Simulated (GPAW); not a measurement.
# Cost against accuracy in the optics of SnPd3

Settings are changed, step by step, from a base run on SnPd3.

Main program and level: GPAW 26.7.0; DFT, revPBE, plane-wave PAW (GPAW data sets), scalar-relativistic, RPA, optical limit.

## 1. The structure

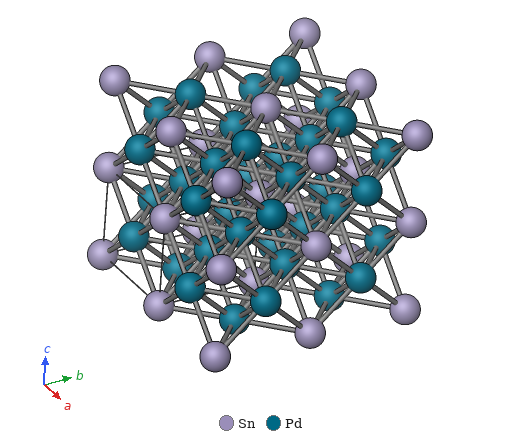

The starting structure, seen from a free direction (tin purple, palladium blue). 2×2×2 cells are drawn. Some periodic images of atoms are drawn too.

As a file:

```cif
data_structure
_symmetry_space_group_name_H-M 'P4/mmm'
_symmetry_Int_Tables_number 123
_cell_length_a 4.0700
_cell_length_b 4.0700
_cell_length_c 3.7200
_cell_angle_alpha 90.000
_cell_angle_beta 90.000
_cell_angle_gamma 90.000
_cell_volume 61.62
loop_
_atom_site_label
_atom_site_type_symbol
_atom_site_symmetry_multiplicity
_atom_site_Wyckoff_symbol
_atom_site_fract_x
_atom_site_fract_y
_atom_site_fract_z
_atom_site_occupancy
Sn1 Sn 1 a 0.00000 0.00000 0.00000 1
Pd1 Pd 1 c 0.50000 0.50000 0.00000 1
Pd2 Pd 2 e 0.50000 0.00000 0.50000 1
```

## 2. Ground state

First the ground state: is it a metal or has it a gap?

This step: DFT, revPBE, plane-wave PAW (GPAW data sets), scalar-relativistic, ground state (GPAW 26.7.0).

Input file gs.py:

```python
from ase import Atoms
from ase.dft.bandgap import bandgap
from gpaw import GPAW, PW, FermiDirac

atoms = Atoms(['Sn', 'Pd', 'Pd', 'Pd'],
              cell=[[4.07000000, 0.00000000, 0.00000000],
                    [0.00000000, 4.07000000, 0.00000000],
                    [0.00000000, 0.00000000, 3.72000000]],
              scaled_positions=[[0.00000000, 0.00000000, 0.00000000],
                                [0.50000000, 0.50000000, 0.00000000],
                                [0.50000000, 0.00000000, 0.50000000],
                                [0.00000000, 0.50000000, 0.50000000]],
              pbc=[True, True, True])
atoms.calc = GPAW(mode=PW(450), xc='revPBE', kpts={'size': (6, 6, 6), 'gamma': True},
                  occupations=FermiDirac(0.05), maxiter=150, txt='gs.txt')
print('energy (eV)', atoms.get_potential_energy())
print('Fermi level (eV)', atoms.calc.get_fermi_level())
print('valence electrons', atoms.calc.get_number_of_electrons())
print('gap (eV)', bandgap(atoms.calc, output=None)[0])
print('direct gap (eV)', bandgap(atoms.calc, direct=True, output=None)[0])
atoms.calc.write('gs.gpw')
```

Run with:

```sh
> OMP_NUM_THREADS=1 python gs.py
```

Numbers of over 12 decimals in the logs are rounded to 6 here.

Output:

```text
__  _  _
 | _ |_)|_||  |
 |__||  | ||/\| - 26.7.0

Versions:
  Python: 3.12.14
  ASE:    3.29.0
  Numpy:  2.5.5
  Scipy:  1.18.1
  Libxc:  7.0.0

Input parameters:
  mode=PW(ecut=450.000000),
  kpts=MonkhorstPack(size=(6, 6, 6), gamma=True),
  maxiter=150,
  occupations=Occupations(name='fermi-dirac', width=0.05, fixmagmom=False),
  xc=XC(name='revPBE')

Diagonalizing LCAO Hamiltonian
Converting LCAO to pw mode
[...]
|        ... |               |           |
|         22 |         8.361 |     2.000 |
|         23 |         8.821 |     2.000 |
[...]
|         37 |        19.602 |     0.000 |
|        ... |               |           |
|         41 |        27.632 |     0.000 |

No gap
No difference between direct/indirect transitions

--- standard output ---
energy (eV) -15.403593
Fermi level (eV) 10.807459
valence electrons 62.0
gap (eV) 0.0
direct gap (eV) 0.0
[key lines of the parts left out:]
Converged in 12 steps
Free energy:     -15.408627
dipole moment: (-25.620273, -25.620273, -23.409341)  # |e|*Ang
```

Elapsed: 44 s, on 1 thread of Arm Neoverse V1, shared host; peak memory 0.19 GiB.

This step gave:

```
energy       : -15.40 eV
Fermi energy : 10.81 eV
electrons    : 62
```

There are states at the Fermi level within the smearing, so the occupations stay smeared and the carriers get a Drude term.

## 3. Bands for the response

The response needs many more empty bands than the density does.

This step: DFT, revPBE, plane-wave PAW (GPAW data sets), scalar-relativistic, bands at fixed density (GPAW 26.7.0).

Input file nscf.py:

```python
from ase.dft.bandgap import bandgap
from gpaw import GPAW, FermiDirac

calc = GPAW('gs.gpw').fixed_density(kpts={'size': (8, 8, 10), 'gamma': True}, nbands=68, convergence={'bands': 62},
                                    occupations=FermiDirac(0.05), txt='nscf.txt')
print('gap (eV)', bandgap(calc, output=None)[0])
print('direct gap (eV)', bandgap(calc, direct=True, output=None)[0])
print('top band over the Fermi level (eV)', min(calc.get_eigenvalues(kpt=k)[61] for k in range(len(calc.get_ibz_k_points()))) - calc.get_fermi_level())
calc.write('full.gpw', mode='all')
```

Run with:

```sh
> OMP_NUM_THREADS=1 python nscf.py
```

Output:

```text
Diagonalizing LCAO Hamiltonian
Converting LCAO to pw mode
convergence criteria:
- Maximum integral of absolute [eigenst]ate change: 4e-08 eV^2 / valence electron
maximum number of iterations: 150

SCF iterations
|iter     |      energy | eigst |  dens |
|iter:   1||             | +2.90 |       |
|iter:   2||             | +1.61 |       |
|iter:   3||             | +0.49 |       |
[...]
[... 35 further cycles ...]
[...]
|iter:  53||             | -7.05 |       |
|iter:  54||             | -7.21 |       |
|iter:  55||             | -7.44c|       |
SCF steps: 55
  __  _  _
 | _ |_)|_||  |
 |__||  | ||/\| - 26.7.0

Versions:
  Python: 3.12.14
  ASE:    3.29.0
  Numpy:  2.5.5
  Scipy:  1.18.1
  Libxc:  7.0.0

Input parameters:
  mode=PW(ecut=450.000000),
  convergence={'bands': 62},
  gpts=array([20, 20, 20]),
  kpts=MonkhorstPack(size=(8, 8, 10), gamma=True),
  maxiter=150,
  nbands=68,
  occupations=Occupations(name='fermi-dirac', width=0.05, fixmagmom=False),
  parallel={},
  xc=XC(name='revPBE')

--- standard output ---
gap (eV) 0.0
direct gap (eV) 0.0
top band over the Fermi level (eV) 29.454891
```

The job ended after 8.9 min (1 thread; peak memory 0.32 GiB).

## 4. Dielectric function, RPA

Transitions between filled and empty bands, summed over the zone, give the optical response, so mesh, band count and broadening shape it.

The induced potential is part of this response.

This step: DFT, revPBE, plane-wave PAW (GPAW data sets), scalar-relativistic, RPA, optical limit (GPAW 26.7.0).

Input file df.py:

```python
from gpaw.response.df import DielectricFunction

df = DielectricFunction('full.gpw', frequencies={'type': 'nonlinear', 'domega0': 0.03, 'omega2': 8},
                        ecut=80,
                        eta=0.15,
                        nbands=62,
                        rate=0.03,
                        txt='df.txt')
for direction in ['x', 'z']:
    df.get_dielectric_function(xc='RPA', direction=direction, filename=f'df_{direction}.csv')
```

Run with:

```sh
> OMP_NUM_THREADS=1 python df.py
```

Output:

```text
Using integrator: PointIntegrator
NonLinearFrequencyDescriptor(from 0.000 to 81.948 eV, 522 points)
Nonperiodic BCs:  [False False False]
Using integrator: PointIntegrator
NonLinearFrequencyDescriptor(from 0.000 to 81.948 eV, 522 points)
Nonperiodic BCs:  [False False False]
Using integrator: PointIntegrator

Calculating chi0 body with:
    Ground state adapter containing:
    Number of spins: 1
    Number of kpoints: 640
    Number of irreducible kpoints: 90
    Number of completely occupied states: 29
    Number of partially occupied states: 33

[...]
Integral kind: spectral function wings

Calculating drude chi0 with:
    Number of frequency points:522
    Plasma frequency decay rate: 0.03 eV

    Ground state adapter containing:
    Number of spins: 1
    Number of kpoints: 640
    Number of irreducible kpoints: 90
    Number of completely occupied states: 29
    Number of partially occupied states: 33

Symmetries of q_c:
    Direct symmetries (Uq -> q): 16
    Indirect symmetries (TUq -> q): 0
In total 16 allowed symmetries.

90 groups of equivalent kpoints. 85.9375% reduction.

Integral kind: intraband
Plasma frequency:
[[1.75-0.j 0.  +0.j 0.  +0.j]
 [0.  +0.j 1.75-0.j 0.  +0.j]
 [0.  +0.j 0.  +0.j 1.75-0.j]]
```

The job ended after 37 s (1 thread; peak memory 0.48 GiB).

The Im ε has structure finer than the step of the table below, so its rows give means over 2 eV, whole bins alone (the curve runs from 0.305 to 25.0 eV). Peaks (eV: height): E ∥ x 0.7: 49.3, 1.2: 47.6; E ∥ z 1.6: 55.2.

Sum at mesh points, not converged in k. Table of Im ε by photon energy; means over each step:

| photon energy (eV) | E ∥ x | E ∥ z |
| --- | --- | --- |
| 2 | 29.6 | 31.0 |
| 4 | 7.48 | 6.99 |
| 6 | 5.06 | 5.18 |
| 8 | 3.51 | 3.38 |
| 10 | 3.00 | 2.78 |
| 12 | 2.17 | 2.19 |
| 14 | 1.50 | 1.52 |
| 16 | 1.16 | 1.26 |
| 18 | 1.12 | 1.20 |
| 20 | 0.874 | 0.862 |
| 22 | 0.648 | 0.684 |

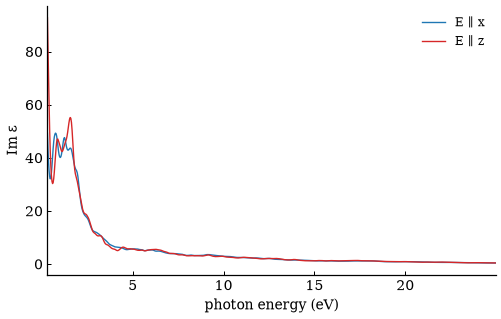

Im ε against photon energy.

## 5. ALDA kernel

ALDA on top of RPA lets exchange and correlation respond too.

This step: DFT, revPBE, plane-wave PAW (GPAW data sets), scalar-relativistic, linear-response TDDFT with the ALDA kernel, optical limit (GPAW 26.7.0).

Changes to df.py since step 4:

```diff
@@ -8,3 +8,3 @@
                         txt='df.txt')
-for direction in ['x', 'z']:
-    df.get_dielectric_function(xc='RPA', direction=direction, filename=f'df_{direction}.csv')
+for direction in ['x']:
+    df.get_dielectric_function(xc='ALDA', direction=direction, filename=f'df_{direction}.csv')
```

Run with:

```sh
> OMP_NUM_THREADS=1 python df.py
```

Output:

```text
Using integrator: PointIntegrator
NonLinearFrequencyDescriptor(from 0.000 to 81.948 eV, 522 points)
Nonperiodic BCs:  [False False False]
Using integrator: PointIntegrator
NonLinearFrequencyDescriptor(from 0.000 to 81.948 eV, 522 points)
Nonperiodic BCs:  [False False False]
Using integrator: PointIntegrator

Calculating chi0 body with:
    Ground state adapter containing:
    Number of spins: 1
    Number of kpoints: 640
    Number of irreducible kpoints: 90
    Number of completely occupied states: 29
    Number of partially occupied states: 33

[...]
Integral kind: spectral function wings

Calculating drude chi0 with:
    Number of frequency points:522
    Plasma frequency decay rate: 0.03 eV

    Ground state adapter containing:
    Number of spins: 1
    Number of kpoints: 640
    Number of irreducible kpoints: 90
    Number of completely occupied states: 29
    Number of partially occupied states: 33

Symmetries of q_c:
    Direct symmetries (Uq -> q): 16
    Indirect symmetries (TUq -> q): 0
In total 16 allowed symmetries.

90 groups of equivalent kpoints. 85.9375% reduction.

Integral kind: intraband
Plasma frequency:
[[1.75-0.j 0.  +0.j 0.  +0.j]
 [0.  +0.j 1.75-0.j 0.  +0.j]
 [0.  +0.j 0.  +0.j 1.75-0.j]]
```

The job ended after 43 s (1 thread; peak memory 1.1 GiB).

The Im ε has structure finer than the step of the table below, so its rows give means over 2 eV, whole bins alone (the curve runs from 0.305 to 25.0 eV). Peaks (eV: height): base run 0.7: 49.3, 1.2: 47.6; ALDA kernel 0.7: 49.5, 1.2: 47.8.

The runs together. Im ε against photon energy; means over each step:

| photon energy (eV) | base run | ALDA kernel |
| --- | --- | --- |
| 2 | 29.6 | 29.7 |
| 4 | 7.48 | 7.47 |
| 6 | 5.06 | 5.05 |
| 8 | 3.51 | 3.51 |
| 10 | 3.00 | 3.00 |
| 12 | 2.17 | 2.18 |
| 14 | 1.50 | 1.52 |
| 16 | 1.16 | 1.19 |
| 18 | 1.12 | 1.15 |
| 20 | 0.874 | 0.894 |
| 22 | 0.648 | 0.654 |

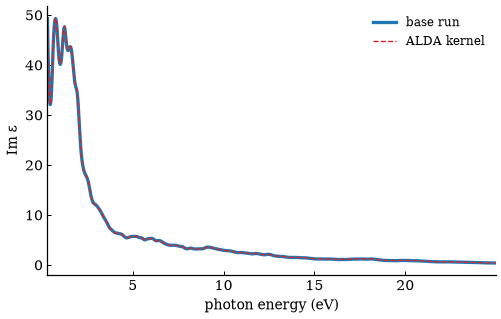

Im ε, plotted against photon energy.

## 6. Broadening, 0.02 eV

Only the lines' width or shape changes, not the transitions.

This step: DFT, revPBE, plane-wave PAW (GPAW data sets), scalar-relativistic, RPA, optical limit (GPAW 26.7.0).

Input file df.py:

```python
from gpaw.response.df import DielectricFunction

df = DielectricFunction('full.gpw', frequencies={'type': 'nonlinear', 'domega0': 0.03, 'omega2': 8},
                        ecut=80,
                        eta=0.02,
                        nbands=62,
                        rate=0.03,
                        txt='df.txt')
for direction in ['x']:
    df.get_dielectric_function(xc='RPA', direction=direction, filename=f'df_{direction}.csv')
```

Run with:

```sh
> OMP_NUM_THREADS=1 python df.py
```

Output:

```text
Using integrator: PointIntegrator
NonLinearFrequencyDescriptor(from 0.000 to 81.948 eV, 522 points)
Nonperiodic BCs:  [False False False]
Using integrator: PointIntegrator
NonLinearFrequencyDescriptor(from 0.000 to 81.948 eV, 522 points)
Nonperiodic BCs:  [False False False]
Using integrator: PointIntegrator

Calculating chi0 body with:
    Ground state adapter containing:
    Number of spins: 1
    Number of kpoints: 640
    Number of irreducible kpoints: 90
    Number of completely occupied states: 29
    Number of partially occupied states: 33

[...]
Integral kind: spectral function wings

Calculating drude chi0 with:
    Number of frequency points:522
    Plasma frequency decay rate: 0.03 eV

    Ground state adapter containing:
    Number of spins: 1
    Number of kpoints: 640
    Number of irreducible kpoints: 90
    Number of completely occupied states: 29
    Number of partially occupied states: 33

Symmetries of q_c:
    Direct symmetries (Uq -> q): 16
    Indirect symmetries (TUq -> q): 0
In total 16 allowed symmetries.

90 groups of equivalent kpoints. 85.9375% reduction.

Integral kind: intraband
Plasma frequency:
[[1.75-0.j 0.  +0.j 0.  +0.j]
 [0.  +0.j 1.75-0.j 0.  +0.j]
 [0.  +0.j 0.  +0.j 1.75-0.j]]
```

Wall time 37 s (1 thread); peak memory 0.48 GiB.

The Im ε has structure finer than the step of the table below, so its rows give means over 1 eV, whole bins alone (the curve runs from 0.305 to 25.0 eV). Peaks (eV: height): base run 0.7: 49.3, 1.2: 47.6; broadening, 0.02 eV 0.7: 90.1, 0.7: 79.3, 1.0: 41.3, 1.2: 90.5, 1.6: 58.9, 1.9: 57.3.

The runs together. Im ε against photon energy; means over each step:

| photon energy (eV) | base run | broadening, 0.02 eV |
| --- | --- | --- |
| 1 | 43.9 | 49.7 |
| 2 | 30.2 | 32.7 |
| 3 | 12.2 | 11.9 |
| 4 | 6.89 | 6.51 |
| 5 | 5.60 | 5.47 |
| 6 | 5.12 | 5.13 |
| 7 | 4.15 | 4.12 |
| 8 | 3.43 | 3.36 |
| 9 | 3.38 | 3.43 |
| 10 | 2.99 | 3.00 |
| 11 | 2.47 | 2.44 |
| 12 | 2.19 | 2.19 |
| 13 | 1.80 | 1.79 |
| 14 | 1.50 | 1.48 |
| 15 | 1.28 | 1.25 |
| 16 | 1.16 | 1.14 |
| 17 | 1.15 | 1.15 |
| 18 | 1.17 | 1.20 |
| 19 | 0.923 | 0.893 |
| 20 | 0.895 | 0.902 |
| 21 | 0.768 | 0.768 |
| 22 | 0.637 | 0.624 |
| 23 | 0.581 | 0.576 |
| 24 | 0.485 | 0.476 |

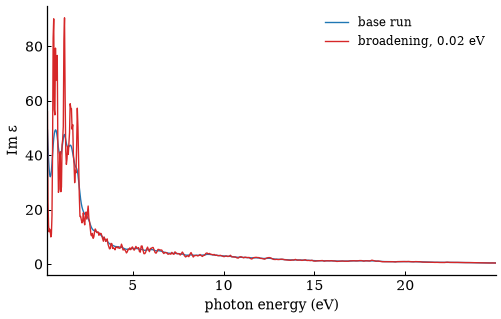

Im ε, plotted against photon energy.

## 7. Outcome

What this shows: The carriers' damping of 0.03 eV is typed, not computed; it shapes the response at the lowest energies. Spin-orbit coupling is left out although heavy atoms are present. In this version of GPAW the matrix elements of the optical limit are incomplete, which can lower ε − 1 by up to a tenth where first-row anions or d states rule, and shift it by more in d metals. GPAW's carrier term has the form −ωp²/(ω + i·rate)², which damps like twice the rate and fails at low energy, so the curves leave the lowest energies out. In the base run the sum runs over mesh points 0.19 Å⁻¹ apart with no interpolation, so peaks are partly noise of the mesh, and the Drude plasma energy, a sum over the Fermi surface, isn't converged.

[Machine, clock and banner lines and Python warnings are left out of the logs.]

[Logs are printed without paths, hosts, clocks, repeated set-up lines and the standing remarks that a program may print on its own settings, such as how far it seeks lower states.]

[Hosts, paths, dates, database ids (printed as entryN), source tags and the programs' standing remarks are cut or masked in the printed files.]
